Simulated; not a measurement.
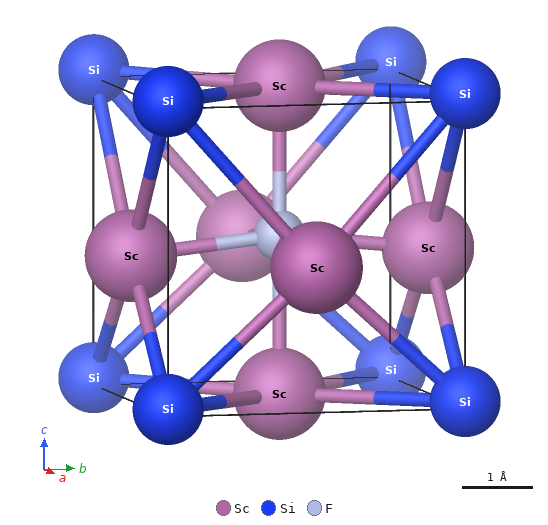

The image is a ball-and-stick drawing of a crystal, viewed slightly off an axis. The parallelepiped is the conventional unit cell. Cell: a = 4.38 Å, b = 4.38 Å, c = 4.43 Å, α = 90.00°, β = 90.00°, γ = 90.00°.

The structure comes from a structure type filled with these elements by a generator (whether the compound takes this form wasn't checked). Earlier steps of the study may have refined or changed the cell and positions. An electronic-structure calculation with the program was run on it.

**In words:**

The material is Sc₃SiF. The space group is P4mm (No. 99); the lattice is primitive tetragonal. The cell has 5 atoms, namely 3 Sc, 1 Si, 1 F. Each Si atom is coordinated by twelve Sc in a distorted cuboctahedral arrangement at about 3.0 to 3.3 Å. Each F has six Sc in a distorted octahedral arrangement at about 2.2 to 2.3 Å. The bonds build a three-dimensional framework.

Level of theory and settings: DFT PBE, scalar-relativistic, plane waves, PAW, plane waves up to 420 eV, k-grid 8×8×8, Gaussian smearing of 0.1 eV, no spin polarisation.

**Predict the gap.**

A metal: bands cross the Fermi level.

**How are the electrons shared out in a Bader analysis?**

Sc +1.08 e; Si -2.28 e; F -0.96 e.

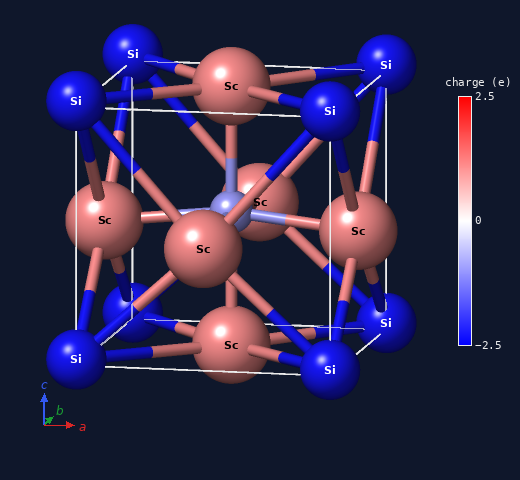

The atoms coloured by those charges. The run's cell of 5 atoms is drawn.

**Is the structure in equilibrium?**

Yes. The largest force is 0.01 eV/Å. The pressure is 0.0 GPa, close to zero.

Time and hardware: the PBE single point behind this (5 atoms in its input) took 1.8 min (wall time) on one thread of Intel Xeon at 2.7 GHz, with a peak memory of 0.55 GiB. Command: `dft run input.yaml --threads 1 --pin off --max-ram 2560MiB --backend cpu --events-out ev --progress --plain --runs-dir out`. The host was shared with other jobs. The program was a development build.
